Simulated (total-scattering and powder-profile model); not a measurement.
# Distances between atoms in V₄GaS₈: the function G(r)

V₄GaS₈ (space group R3m, No. 160), with a = 6.799 Å and c = 16.782 Å. The reduced pair distribution function G(r) below was computed from this structure for X-rays, with data up to Q = 20 Å⁻¹.

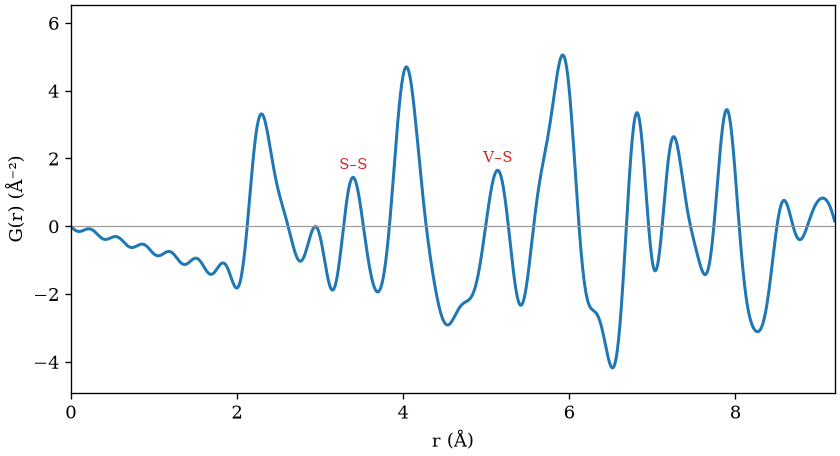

V–S pairs make the first peak, at 2.30 Å. In the structure V has on average three S neighbours at 2.25 to 2.29 Å. Ga–S pairs at 2.30 Å and V–S pairs at 2.51 Å lie under the same peak or beside it. Next come V–V pairs at 2.84 to 2.91 Å. Below the first distance there are no pairs, so G(r) falls along −4πρ₀r, here with ρ₀ = 0.058 atoms/Å³; the ripples on that line and between the peaks come from the cut at Q = 20 Å⁻¹. With X-rays a pair counts by the product of its electrons: Ga–Ga weighs 3.8 times as much as S–S.

| pair | distance (Å) | neighbours per first atom |
| --- | --- | --- |
| V–S | 2.25 to 2.29 | 3 |
| Ga–S | 2.30 | 4 |
| V–S | 2.51 | 3 |
| V–V | 2.84 to 2.91 | 3 |
| S–S | 3.03 to 3.07 | 1.5 |
| S–S | 3.32 to 3.51 | 9 |
| S–S | 3.73 to 3.80 | 1.5 |
